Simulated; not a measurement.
**Single-point calculation of C₁₂H₁₀BrI**

The run: single-point calculation of C₁₂H₁₀BrI (diphenyliodonium bromide). Method and program: RHF/STO-3G.

The geometry comes from this level: PBE-D4/def2-SVP.

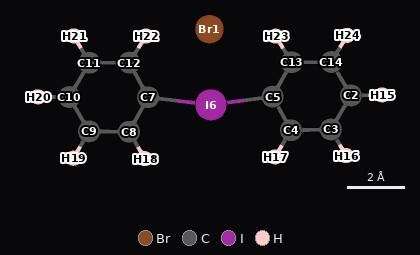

Fig. 1: The structure as given in the input (ball-and-stick view, seen on its broad side; atoms are numbered from 1 in the order of the input).

Summary

```tsv
quantity	value
outcome	converged
total energy	−268026.3514 eV
SCF solution under orbital rotations	stable
HOMO	−4.50 eV
LUMO	3.17 eV
hardware	4 threads of Arm Neoverse V1, 23 GiB of memory available, shared host
wall time	2.2 s (CPU time 8.2 s)
peak memory	0.47 GiB
```

The input
```yaml
crystal:
  periodic: [false, false, false]
  atoms:
    - {symbol: Br, position_ang: [-1.868429, -1.226711, 0.994662]}
    - {symbol: C, position_ang: [-1.606065, 4.169266, 2.135873]}
    - {symbol: C, position_ang: [-0.971331, 4.246253, 0.887900]}
    - {symbol: C, position_ang: [-0.440914, 3.084675, 0.292864]}
    - {symbol: C, position_ang: [-0.561115, 1.878934, 0.986174]}
    - {symbol: I, position_ang: [0.589863, 0.204494, 0.048549]}
    - {symbol: C, position_ang: [0.859161, -1.773525, -0.974829]}
    - {symbol: C, position_ang: [1.502071, -1.654769, -2.208279]}
    - {symbol: C, position_ang: [1.888251, -2.837490, -2.868853]}
    - {symbol: C, position_ang: [1.616620, -4.085968, -2.290685]}
    - {symbol: C, position_ang: [0.957719, -4.165085, -1.051753]}
    - {symbol: C, position_ang: [0.561430, -2.995375, -0.379221]}
    - {symbol: C, position_ang: [-1.194611, 1.765274, 2.221614]}
    - {symbol: C, position_ang: [-1.715492, 2.935519, 2.800677]}
    - {symbol: H, position_ang: [-2.027995, 5.077118, 2.593145]}
    - {symbol: H, position_ang: [-0.897817, 5.207866, 0.356627]}
    - {symbol: H, position_ang: [0.054366, 3.137441, -0.689971]}
    - {symbol: H, position_ang: [1.709687, -0.670828, -2.659192]}
    - {symbol: H, position_ang: [2.390572, -2.771402, -3.846435]}
    - {symbol: H, position_ang: [1.912033, -5.008026, -2.813978]}
    - {symbol: H, position_ang: [0.746284, -5.145437, -0.597310]}
    - {symbol: H, position_ang: [0.012757, -3.031560, 0.574987]}
    - {symbol: H, position_ang: [-1.305545, 0.783147, 2.705580]}
    - {symbol: H, position_ang: [-2.211502, 2.876210, 3.781875]}
basis:
  gaussian: {orbitals: STO-3G}
hamiltonian: {xc: hf}
scf: {omitted_lower_state_checks: [starts]}
output: {orbitals: {seedname: orbitals}}
```

Command:
```bash
dft run in.yaml --threads 4 --pin off --events-out ev --progress --plain --max-ram 6963MiB
```

The program's output
```
Functional definition: HF
  name "HF"
  cite "Fock, Z. Phys. 61, 126 (1930) doi:10.1007/BF01340294"
  parent pbe
  exchange = exact_x
  correlation = 0
these checks for a lower state are left out or cut short: starts
1472 factors; integrals over basis functions are off by at most 3.9e-5 eV
mean field evaluation 1: about -268021.0130 eV, gradient 2.9e1 eV
mean field evaluation 2: about -268021.4825 eV, gradient 2.9e1 eV
mean field evaluation 4: about -268026.2433 eV, gradient 4.4e0 eV
mean field evaluation 8: about -268026.3543 eV, gradient 3.1e-2 eV
mean field -268026.35140685 eV, -9849.7867394157 hartree, gradient 6.2e-5 eV, S^2 0.000000; 0 other end points of the search recorded, 0 dependent functions left out
reference -268026.35140685 eV, -9849.7867394157 hartree; 85, 85 occupied and 30, 30 virtual orbitals, 1472 factors
Total energy: -268026.35140685 eV, -9849.7867394157 hartree
Checks for a lower state left out: starts
```

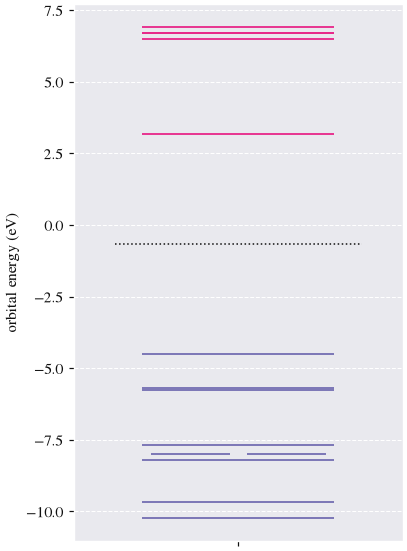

Fig. 2: Orbital energies near the frontier; the dotted line parts filled from empty levels, and levels within 0.02 eV of each other stand side by side. Highest filled −4.50 eV, lowest empty 3.17 eV, 7.67 eV apart.
